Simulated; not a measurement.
# How far exchange reaches in GdIn

GdIn, tetragonal, space group P4/mmm (No. 123); a = 3.830 Å and c = 3.640 Å. The couplings belong to the antiferromagnetic state, computed with PBE+U (a plane-wave cutoff of 420 eV and 8 × 4 × 8 k-points for the magnetic cell of 4 atoms), with U = 6 eV on Gd f; the moments are 7.30 μB on Gd, counted near the atoms alone. They come from small turns of the moments, whose directions were held while everything else could respond. J is defined by E = −Σ J(ij) e(i)·e(j), with unit vectors along the moments and each pair counted twice, so positive values favour parallel moments.

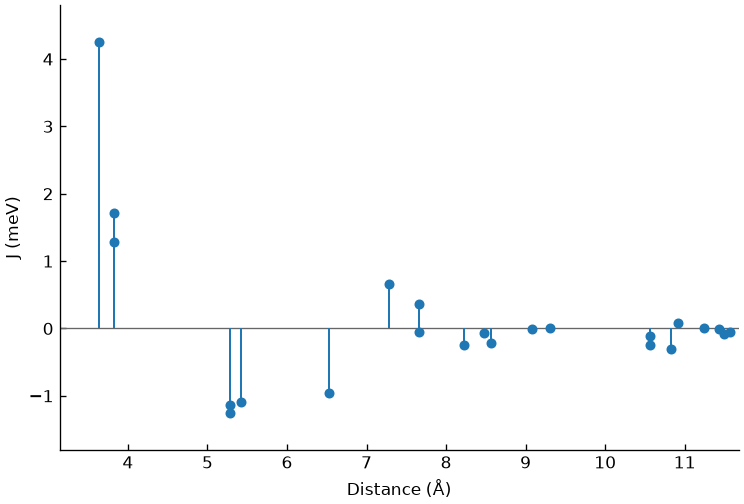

The strongest coupling, 4.25 meV, joins Gd–Gd pairs 3.64 Å apart (2 neighbours) and favours parallel moments. No pair farther apart than 7.28 Å has more than a tenth of the largest coupling (pairs were taken out to 11.6 Å). Not all pairs are satisfied: 27 % of the summed |J| works against the order that the crystal takes in this run. As a check, the couplings were set against total energies of other collinear orders: the costliest of the five lies 45.8 meV a magnetic atom above this state in self-consistent runs, and 38.7 meV by the couplings. Whether the real crystal orders in this way isn't compared here.

The larger couplings, nearest first:

| pair | distance (Å) | neighbours | J (meV) |
| --- | --- | --- | --- |
| Gd–Gd | 3.64 | 2 | 4.25 |
| Gd–Gd | 3.83 | 4 | 1.28 to 1.72 |
| Gd–Gd | 5.28 | 8 | −1.20 |
| Gd–Gd | 5.42 | 4 | −1.09 |
| Gd–Gd | 6.53 | 8 | −0.96 |
| Gd–Gd | 7.28 | 2 | 0.66 |
| Gd–Gd | 7.66 | 4 | −0.05 to 0.36 |
| Gd–Gd | 10.83 | 4 | −0.31 |

Measured cost of the runs behind these results (PBE+U, spin-polarised, GdIn, cutoff 420 eV), all on 4 threads of Arm Neoverse V1, shared host:

| run | atoms | k-mesh | runs | wall time |
| --- | --- | --- | --- | --- |
| SCF | 2 | 8×8×8 | 1 | 6.5 s |
| SCF | 4 | 4×8×8 | 2 | 4.2 to 5.9 s each |
| SCF | 4 | 8×4×8 | 1 | 10 s |
| SCF | 4 | 8×8×4 | 1 | 5.5 s |
| SCF, exchange couplings and bands, from a saved state | 4 | 8×4×8 | 1 | 15 min |

Each time is that of one step. Some steps read the files of earlier runs, which need not all be listed here.
